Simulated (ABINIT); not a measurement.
**AgBr (Fm-3m): G0W0 with ABINIT, start to end**

Wanted: ground state, empty states, screening and self-energy for AgBr (Fm-3m).

Calculated with ABINIT 10.8.3; PBE and many-body steps on it, plane waves.

The database entry behind the starting cell differs from later determinations by our own check (about 0.6 % short of the room-temperature cell), so it need not match the best structure at ambient conditions.

## 1. The starting structure

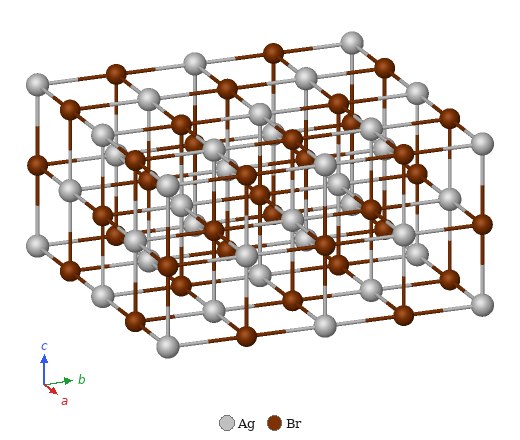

The cell as given, from a free direction (silver light grey, bromine brown). 2×2×1 cells are drawn. This picture shows the conventional cell, with its axes. Some periodic images of atoms are drawn too.

The cell and positions come from the Crystallography Open Database and are kept as given unless a step says otherwise.

## 2. Ground state

This step: ABINIT 10.8.3; DFT, PBE with spin-orbit coupling, plane waves, norm-conserving pseudopotentials.

The ground-state density comes first.

File run.abi:

```
acell 3*1.0 Angstrom
rprim 
  -0.000000000000 2.870150000000 2.870150000000
  2.870150000000 0.000000000000 2.870150000000
  2.870150000000 2.870150000000 0.000000000000
ntypat 2
znucl 47 35
natom 2
typat 1 2
xred 
  0.000000000000 0.000000000000 0.000000000000
  0.500000000000 0.500000000000 0.500000000000
pp_dirpath "pseudos"
pseudos "Ag.upf, Br.upf"
ecut 37
nspinor 2
ngkpt 6 6 6
nshiftk 1
shiftk 0 0 0
kptopt 1
chksymbreak 0
nband 36
occopt 1
tolvrs 1e-10
nstep 60
prtwf 0
optforces 0
optstress 0
indata_prefix "in"
outdata_prefix "out"
tmpdata_prefix "tmp"
```

Run with:

```sh
$ OMP_NUM_THREADS=1 mpirun -n 4 abinit run.abi > log
```

Numbers of over 12 decimals in the logs are rounded to 6 here.

What it wrote:

```text
.Version 10.8.3 of ABINIT. v10.8.2 released Aug 2026.

 Symmetries : space group Fm -3 m (#225); Bravais cF (face-center cubic)
================================================================================
 Values of the parameters that define the memory need of the present run
     intxc =       0    ionmov =       0      iscf =       7    lmnmax =      16
     lnmax =      16     mgfft =      45  mpssoang =       5    mqgrid =    3001
     natom =       2  nloc_mem =       1    nspden =       1   nspinor =       2
    nsppol =       1      nsym =      48    n1xccc =    2501    ntypat =       2
    occopt =       1   xclevel =       2
-    mband =          36        mffmem =           1         mkmem =           4
       mpw =        3479          nfft =       91125          nkpt =          16
================================================================================
  Rough estimation (10% accuracy) of disk space for files :
================================================================================

--------------------------------------------------------------------------------
------------- Echo of variables that govern the present computation ------------
--------------------------------------------------------------------------------
 -outvars: echo values of preprocessed input variables --------
            acell      1.8897261259E+00  1.8897261259E+00  1.8897261259E+00 Bohr

      chksymbreak           0
             ecut      3.70000000E+01 Hartree
-          fftalg         312

              ixc     -101130
              kpt      0.00000000E+00  0.00000000E+00  0.00000000E+00
                       1.66666667E-01  0.00000000E+00  0.00000000E+00
                       3.33333333E-01  0.00000000E+00  0.00000000E+00
                       5.00000000E-01  0.00000000E+00  0.00000000E+00
                       1.66666667E-01  1.66666667E-01  0.00000000E+00
                       3.33333333E-01  1.66666667E-01  0.00000000E+00
                       5.00000000E-01  1.66666667E-01  0.00000000E+00
                      -3.33333333E-01  1.66666667E-01  0.00000000E+00
                      -1.66666667E-01  1.66666667E-01  0.00000000E+00
   [... 5 further rows ...]
                      -3.33333333E-01  3.33333333E-01  1.66666667E-01
                      -3.33333333E-01  5.00000000E-01  1.66666667E-01
         kptrlatt        6    0    0      0    6    0      0    0    6
          kptrlen      4.60224474E+01
P           mkmem           4
            natom           2
            nband          36
            ngfft          45      45      45
             nkpt          16
          nspinor           2
            nstep          60
             nsym          48
           ntypat           2
              occ      1.000000  1.000000  1.000000  1.000000  1.000000  1.000000
                       1.000000  1.000000  1.000000  1.000000  1.000000  1.000000
                       1.000000  1.000000  1.000000  1.000000  1.000000  1.000000
                       1.000000  1.000000  1.000000  1.000000  1.000000  1.000000
                       1.000000  1.000000  0.000000  0.000000  0.000000  0.000000
                       0.000000  0.000000  0.000000  0.000000  0.000000  0.000000
        optforces           0
        optstress           0
            prtwf           0
            rprim     -0.0000000000E+00  2.8701500000E+00  2.8701500000E+00
[...]
spgroup         225

           tolvrs      1.00000000E-10

             xred      0.0000000000E+00  0.0000000000E+00  0.0000000000E+00
[...]
znucl       47.00000   35.00000

================================================================================

 chkinp: Checking input parameters for consistency.

================================================================================
== DATASET  1 ==================================================================
-   mpi_nproc: 4, omp_nthreads: 1 (-1 if OMP is not activated)

--- !DatasetInfo
iteration_state: {dtset: 1, }
dimensions: {natom: 2, nkpt: 16, mband: 36, nsppol: 1, nspinor: 2, nspden: 1, mpw: 3479, }
cutoff_energies: {ecut:  37.0, pawecutdg:  -1.0, }
electrons: {nelect:   2.60000000E+01, charge:   0.00000000E+00, occopt:   1.00000000E+00, tsmear:   1.00000000E-02, }

 Real(R)+Recip(G) space primitive vectors, cartesian coordinates (Bohr,Bohr^-1):
 R(1)=  0.0000000  5.4237974  5.4237974  G(1)= -0.0921863  0.0921863  0.0921863
 R(2)=  5.4237974  0.0000000  5.4237974  G(2)=  0.0921863 -0.0921863  0.0921863
 R(3)=  5.4237974  5.4237974  0.0000000  G(3)=  0.0921863  0.0921863 -0.0921863
 Unit cell volume ucvol=  3.1910998E+02 bohr^3
 Angles (23,13,12)=  6.00000000E+01  6.00000000E+01  6.00000000E+01 degrees

 getcut: wavevector=  0.0000  0.0000  0.0000  ngfft=  45  45  45
         ecut(hartree)=     37.000   => boxcut(ratio)=   2.09492

--- Pseudopotential description ------------------------------------------------
- Ag Generated using ONCVPSP code by D. R. Hamann
- 47.00000  19.00000  180423                  znucl, zion, pspdat
12 -101130 2 -1 1538                          pspcod,pspxc,lmax,lloc,mmax
     nproj     2     4     3     0
     spin-orbit psp
        nprojso     4     3     0
  pspatm : epsatm=   27.57090862
         --- l  ekb(1:nproj) -->
[...]
1    3.421747   -0.133403   -0.005404    0.000059
             2   -1.590543   -0.389496   -0.000033
  spin-orbit 1    0.378644   -0.145753    0.014436   -0.000735
  spin-orbit 2    0.045013    0.011481   -0.000579
 pspatm: atomic psp has been read  and splines computed

- Br Generated using ONCVPSP code by D. R. Hamann
- 35.00000   7.00000  180423                  znucl, zion, pspdat
12 -101130 2 -1 1110                          pspcod,pspxc,lmax,lloc,mmax
     nproj     2     3     3     0
     spin-orbit psp
        nprojso     4     4     0
  pspatm : epsatm=   11.65225461
         --- l  ekb(1:nproj) -->
             0    0.878030    8.455347
             1    5.296960    0.884184    0.010490
             2    2.601663    0.386433    0.000588
  spin-orbit 1    0.408712   -0.253934    0.061012   -0.000372
  spin-orbit 2    0.108928   -0.011508    0.005488   -0.000068
 pspatm: atomic psp has been read  and splines computed

   1.01980224E+03                                ecore*ucvol(ha*bohr**3)
--------------------------------------------------------------------------------

_setup2: Arith. and geom. avg. npw (full set) are    3429.282    3429.252

================================================================================

--- !BeginCycle
iteration_state: {dtset: 1, }
solver: {iscf: 7, nstep: 60, nline: 4, wfoptalg: 0, }
tolerances: {tolvrs: 1.00E-10, }

     iter   Etot(hartree)      deltaE(h)  residm     vres2
 ETOT  1  -170.51028130279    -1.705E+02 1.769E-01 1.005E+02
 ETOT  2  -170.75709083600    -2.468E-01 1.649E-02 3.951E+01
 ETOT  3  -170.76164164635    -4.551E-03 2.226E-02 9.607E-01
 ETOT  4  -170.76182655206    -1.849E-04 7.996E-04 1.977E-01
 ETOT  5  -170.76183782861    -1.128E-05 2.866E-04 9.671E-03
 ETOT  6  -170.76183853529    -7.067E-07 1.287E-04 1.233E-03
 ETOT  7  -170.76183865259    -1.173E-07 1.146E-04 1.955E-06
 ETOT  8  -170.76183865274    -1.492E-10 4.857E-05 1.090E-08
 ETOT  9  -170.76183865273     1.006E-11 4.271E-05 1.751E-10
 ETOT 10  -170.76183865272     8.328E-12 2.167E-05 2.976E-12

 At SCF step   10       vres2   =  2.98E-12 < tolvrs=  1.00E-10 =>converged.

--- !ResultsGS
iteration_state: {dtset: 1, }
comment   : Summary of ground state results
lattice_vectors:
- [ -0.0000000,   5.4237974,   5.4237974, ]
- [  5.4237974,   0.0000000,   5.4237974, ]
- [  5.4237974,   5.4237974,   0.0000000, ]
lattice_lengths: [   7.67041,    7.67041,    7.67041, ]
lattice_angles: [ 60.000,  60.000,  60.000, ] # degrees, (23, 13, 12)
lattice_volume:   3.1910998E+02
convergence: {deltae:  8.328E-12, res2:  2.976E-12, residm:  2.167E-05, diffor:  0.000E+00, }
etotal    :  -1.70761839E+02
entropy   :   0.00000000E+00
fermie    :   1.83463217E-01
cartesian_stress_tensor: null
pressure_GPa: null
xred      :
- [  0.0000E+00,   0.0000E+00,   0.0000E+00, Ag]
- [  5.0000E-01,   5.0000E-01,   5.0000E-01, Br]
cartesian_forces: null
force_length_stats: {min: null, max: null, mean: null, }

 Integrated electronic density in atomic spheres:
 ------------------------------------------------
 Atom  Sphere_radius  Integrated_density
    1        2.00000         16.39602431
    2        2.00000          4.20780313
================================================================================

 ----iterations are completed or convergence reached----

 Mean square residual over all n,k,spin=   64.427E-09; max=  21.675E-06
 reduced coordinates (array xred) for    2 atoms
       0.000000000000      0.000000000000      0.000000000000
       0.500000000000      0.500000000000      0.500000000000
 rms dE/dt=  0.0000E+00; max dE/dt=  0.0000E+00; dE/dt below (all hartree)
    1       0.000000000000      0.000000000000      0.000000000000
    2       0.000000000000      0.000000000000      0.000000000000

 cartesian coordinates (angstrom) at end:
    1      0.000000     0.000000     0.000000
    2      2.870150     2.870150     2.870150
 length scales=  1.889726125908  1.889726125908  1.889726125908 bohr
              =  1.000000000000  1.000000000000  1.000000000000 angstroms
 prteigrs : about to open file out_EIG
 Fermi (or HOMO) energy (hartree) =   0.18346   Average Vxc (hartree)=  -0.37332
 Eigenvalues (hartree) for nkpt=  16  k points:
 kpt#   1, nband= 36, wtk=  0.00463, kpt=  0.0000  0.0000  0.0000 (reduced coord)
  -3.13037   -3.13037   -1.91962   -1.91962   -1.73285   -1.73285   -1.73285   -1.73285
  -0.37384   -0.37384    0.06570    0.06570    0.06570    0.06570    0.08517    0.08517
   0.08521    0.08521    0.08521    0.08521    0.09563    0.09563    0.11591    0.11591
   0.11591    0.11591    0.20506    0.20506    0.54405    0.54405    0.54405    0.54405
   0.54719    0.54719    0.59099    0.59100
 prteigrs : prtvol=0 or 1, do not print more k-points.

--- !EnergyTerms
iteration_state     : {dtset: 1, }
comment             : Components of total free energy in Hartree
kinetic             :  5.76825485645811E+01
hartree             :  5.21767199425023E+01
xc                  : -2.83764363878570E+01
Ewald energy        : -1.00006610757867E+02
psp_core            :  3.19577049047525E+00
local_psp           : -1.55602033459942E+02
non_local_psp       :  1.68202955385718E-01
total_energy        : -1.70761838652722E+02
total_energy_eV     : -4.64666634765311E+03
band_energy         : -1.64719716258614E+01

== END DATASET(S) ==============================================================
================================================================================

 -outvars: echo values of variables after computation  --------
           etotal     -1.7076183865E+02
            nband          36
             nkpt          16
          spgroup         225
 [... the other variables as echoed above ...]

 Calculation completed.
```

Elapsed: 63 s, on 4 MPI ranks of Arm Neoverse V1, shared host; peak memory 0.42 GiB.

Numbers from this step:

```
total energy               : -4646.6663 eV
gap                        : 0.5878 eV
k of the valence top       : 0.5, 0, 0
k of the conduction bottom : 0, 0, 0
least direct gap           : 2.426 eV
```

The gap is indirect, with the least direct gap 1.84 eV higher.

## 3. Bands along the symmetry lines

The cheap functional maps the bands first; the places of the edges decide which points the dearer methods must see.

File run.abi:

```
acell 3*1.0 Angstrom
rprim 
  -0.000000000000 2.870150000000 2.870150000000
  2.870150000000 0.000000000000 2.870150000000
  2.870150000000 2.870150000000 0.000000000000
ntypat 2
znucl 47 35
natom 2
typat 1 2
xred 
  0.000000000000 0.000000000000 0.000000000000
  0.500000000000 0.500000000000 0.500000000000
pp_dirpath "pseudos"
pseudos "Ag.upf, Br.upf"
ecut 37
nspinor 2
iscf -2
irdden 1
kptopt 0
nkpt 26
kpt 
  0.00000000 0.00000000 0.00000000
  0.12500000 0.00000000 0.12500000
  0.25000000 0.00000000 0.25000000
  0.37500000 0.00000000 0.37500000
  0.50000000 0.00000000 0.50000000
  0.53125000 0.06250000 0.53125000
  0.56250000 0.12500000 0.56250000
  0.59375000 0.18750000 0.59375000
  0.62500000 0.25000000 0.62500000
  0.37500000 0.37500000 0.75000000
  0.28125000 0.28125000 0.56250000
  0.18750000 0.18750000 0.37500000
  0.09375000 0.09375000 0.18750000
  0.00000000 0.00000000 0.00000000
  0.12500000 0.12500000 0.12500000
  0.25000000 0.25000000 0.25000000
  0.37500000 0.37500000 0.37500000
  0.50000000 0.50000000 0.50000000
  0.50000000 0.43750000 0.56250000
  0.50000000 0.37500000 0.62500000
  0.50000000 0.31250000 0.68750000
  0.50000000 0.25000000 0.75000000
  0.50000000 0.18750000 0.68750000
  0.50000000 0.12500000 0.62500000
  0.50000000 0.06250000 0.56250000
  0.50000000 0.00000000 0.50000000
istwfk *1
nband 42
nbdbuf 6
tolwfr 1e-08
nstep 40
prtwf 0
prtvol 0
indata_prefix "in"
outdata_prefix "out"
tmpdata_prefix "tmp"
```

What it wrote:

```text
.Version 10.8.3 of ABINIT. v10.8.2 released Aug 2026.

 Symmetries : space group Fm -3 m (#225); Bravais cF (face-center cubic)
[... echo of the input left out ...]
== DATASET  1 ==================================================================
-   mpi_nproc: 4, omp_nthreads: 1 (-1 if OMP is not activated)

--- !DatasetInfo
iteration_state: {dtset: 1, }
dimensions: {natom: 2, nkpt: 26, mband: 42, nsppol: 1, nspinor: 2, nspden: 1, mpw: 3479, }
cutoff_energies: {ecut:  37.0, pawecutdg:  -1.0, }
electrons: {nelect:   2.60000000E+01, charge:   0.00000000E+00, occopt:   1.00000000E+00, tsmear:   1.00000000E-02, }

 Real(R)+Recip(G) space primitive vectors, cartesian coordinates (Bohr,Bohr^-1):
 R(1)=  0.0000000  5.4237974  5.4237974  G(1)= -0.0921863  0.0921863  0.0921863
 R(2)=  5.4237974  0.0000000  5.4237974  G(2)=  0.0921863 -0.0921863  0.0921863
 R(3)=  5.4237974  5.4237974  0.0000000  G(3)=  0.0921863  0.0921863 -0.0921863
 Unit cell volume ucvol=  3.1910998E+02 bohr^3
 Angles (23,13,12)=  6.00000000E+01  6.00000000E+01  6.00000000E+01 degrees

 getcut: wavevector=  0.0000  0.0000  0.0000  ngfft=  45  45  45
         ecut(hartree)=     37.000   => boxcut(ratio)=   2.09492

--- Pseudopotential description ------------------------------------------------
- Ag Generated using ONCVPSP code by D. R. Hamann
- 47.00000  19.00000  180423                  znucl, zion, pspdat
12 -101130 2 -1 1538                          pspcod,pspxc,lmax,lloc,mmax
     nproj     2     4     3     0
     spin-orbit psp
        nprojso     4     3     0
  pspatm : epsatm=   27.57090862
         --- l  ekb(1:nproj) -->
             0   -0.417598    9.560282
             1    3.421747   -0.133403   -0.005404    0.000059
             2   -1.590543   -0.389496   -0.000033
  spin-orbit 1    0.378644   -0.145753    0.014436   -0.000735
  spin-orbit 2    0.045013    0.011481   -0.000579
 pspatm: atomic psp has been read  and splines computed

- Br Generated using ONCVPSP code by D. R. Hamann
- 35.00000   7.00000  180423                  znucl, zion, pspdat
12 -101130 2 -1 1110                          pspcod,pspxc,lmax,lloc,mmax
     nproj     2     3     3     0
     spin-orbit psp
        nprojso     4     4     0
  pspatm : epsatm=   11.65225461
         --- l  ekb(1:nproj) -->
             0    0.878030    8.455347
             1    5.296960    0.884184    0.010490
             2    2.601663    0.386433    0.000588
  spin-orbit 1    0.408712   -0.253934    0.061012   -0.000372
  spin-orbit 2    0.108928   -0.011508    0.005488   -0.000068
 pspatm: atomic psp has been read  and splines computed

--------------------------------------------------------------------------------

================================================================================
 prteigrs : about to open file out_EIG
 Non-SCF case, kpt    1 (  0.00000  0.00000  0.00000), residuals and eigenvalues=
[...]
5.61E-07  1.61E-05
[...]
Non-SCF case, kpt    3 (  0.25000  0.00000  0.25000), residuals and eigenvalues=
[...]
3.92E-04  9.95E-04
[...]
Non-SCF case, kpt   25 (  0.50000  0.06250  0.56250), residuals and eigenvalues=
[...]
Non-SCF case, kpt   26 (  0.50000  0.00000  0.50000), residuals and eigenvalues=
[...]
5.1344E-01  5.1344E-01  5.7814E-01  5.7814E-01  5.9432E-01  5.9432E-01
  7.2912E-01  7.2914E-01  7.2992E-01  7.2993E-01  7.4117E-01  7.4144E-01

--- !ResultsGS
iteration_state: {dtset: 1, }
comment   : Summary of ground state results
lattice_vectors:
- [ -0.0000000,   5.4237974,   5.4237974, ]
- [  5.4237974,   0.0000000,   5.4237974, ]
- [  5.4237974,   5.4237974,   0.0000000, ]
lattice_lengths: [   7.67041,    7.67041,    7.67041, ]
lattice_angles: [ 60.000,  60.000,  60.000, ] # degrees, (23, 13, 12)
lattice_volume:   3.1910998E+02
convergence: {deltae:  0.000E+00, res2:  0.000E+00, residm:  9.965E-09, diffor:  0.000E+00, }
etotal    :  -1.70761839E+02
entropy   :   0.00000000E+00
fermie    :   1.83463217E-01
cartesian_stress_tensor: null
pressure_GPa: null
xred      :
- [  0.0000E+00,   0.0000E+00,   0.0000E+00, Ag]
- [  5.0000E-01,   5.0000E-01,   5.0000E-01, Br]
cartesian_forces: null
force_length_stats: {min: null, max: null, mean: null, }

 Integrated electronic density in atomic spheres:
 ------------------------------------------------
 Atom  Sphere_radius  Integrated_density
    1        2.00000         16.39602431
    2        2.00000          4.20780313
================================================================================

 ----iterations are completed or convergence reached----

 Mean square residual over all n,k,spin=   44.560E-10; max=  99.647E-10
 reduced coordinates (array xred) for    2 atoms
       0.000000000000      0.000000000000      0.000000000000
       0.500000000000      0.500000000000      0.500000000000

 cartesian coordinates (angstrom) at end:
    1      0.000000     0.000000     0.000000
    2      2.870150     2.870150     2.870150
 length scales=  1.889726125908  1.889726125908  1.889726125908 bohr
              =  1.000000000000  1.000000000000  1.000000000000 angstroms
 prteigrs : about to open file out_EIG
 Eigenvalues (hartree) for nkpt=  26  k points:
 kpt#   1, nband= 42, wtk=  1.00000, kpt=  0.0000  0.0000  0.0000 (reduced coord)
[...]
kpt#   2, nband= 42, wtk=  1.00000, kpt=  0.1250  0.0000  0.1250 (reduced coord)
[...]
kpt#   3, nband= 42, wtk=  1.00000, kpt=  0.2500  0.0000  0.2500 (reduced coord)
[...]
kpt#  25, nband= 42, wtk=  1.00000, kpt=  0.5000  0.0625  0.5625 (reduced coord)
[...]
0.75103    0.75112
 kpt#  26, nband= 42, wtk=  1.00000, kpt=  0.5000  0.0000  0.5000 (reduced coord)
[...]
0.10332    0.10332    0.23920    0.23920    0.43979    0.43979    0.51344    0.51344
   0.57814    0.57814    0.59432    0.59432    0.72912    0.72914    0.72992    0.72993
   0.74117    0.74144

== END DATASET(S) ==============================================================
================================================================================

 -outvars: echo values of variables after computation  --------
            nband          42
             nkpt          26
          spgroup         225
 [... the other variables as echoed above ...]

 Calculation completed.
```

It took 52 s on 4 MPI ranks; peak memory 0.43 GiB; 3.4 min of CPU time.

This step gave:

* gap: 0.5878 eV
* k of the valence top: 0.5, 0.5, 0.5
* k of the conduction bottom: 0, 0, 0
* least direct gap: 2.426 eV

The gap is 0.588 eV, as in the run before at this level.

The electronic bands at the labelled points (eV, zero at the top of the highest filled band):

```tsv
point	band 23	band 24	band 25	band 26	band 27	band 28	band 29	band 30
Γ	-1.84	-1.84	-1.84	-1.84	0.59	0.59	9.81	9.81
X	-2.29	-2.29	-2.18	-2.18	1.52	1.52	6.98	6.98
U	-2.01	-2.01	-1.27	-1.27	2.88	2.88	6.74	6.74
jump to K	-2.01	-2.01	-1.27	-1.27	2.88	2.88	6.74	6.74
Γ	-1.84	-1.84	-1.84	-1.84	0.59	0.59	9.81	9.81
L	-0.14	-0.14	0.00	0.00	3.64	3.64	6.51	6.51
W	-2.18	-2.18	-1.58	-1.58	3.70	3.70	7.04	7.04
X	-2.29	-2.29	-2.18	-2.18	1.52	1.52	6.98	6.98
```

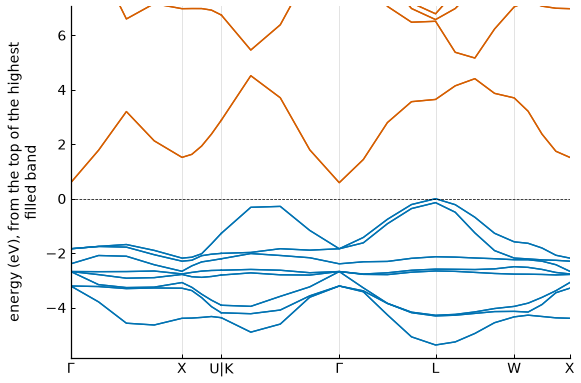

Electronic bands along the path; lines of filled and empty bands in two colours.

(Part 1 of 2 ends here.)

[Paths, hosts, dates, memory and timing lines, banners, echoed tables and standing remarks are left out of the program output.]

[Logs are printed without paths, hosts, clocks, repeated set-up lines and the standing remarks that a program may print on its own settings, such as how far it seeks lower states.]

[Runs of the session that timed out or met a known fault of the program may be left out.]

[Hosts, paths, dates, database ids (printed as entryN), source tags and the programs' standing remarks are cut or masked in the printed files.]

[G0W0 gaps are taken among the corrected bands and points alone; a level outside them can change the order at an edge.]

[Where the unnamed code stands beside ABINIT at settings called matched, ABINIT's density can come from a denser mesh and the files from another edition; pairs whose starting gaps differed by over 0.03 eV were left out, so agreement reads better than it is.]
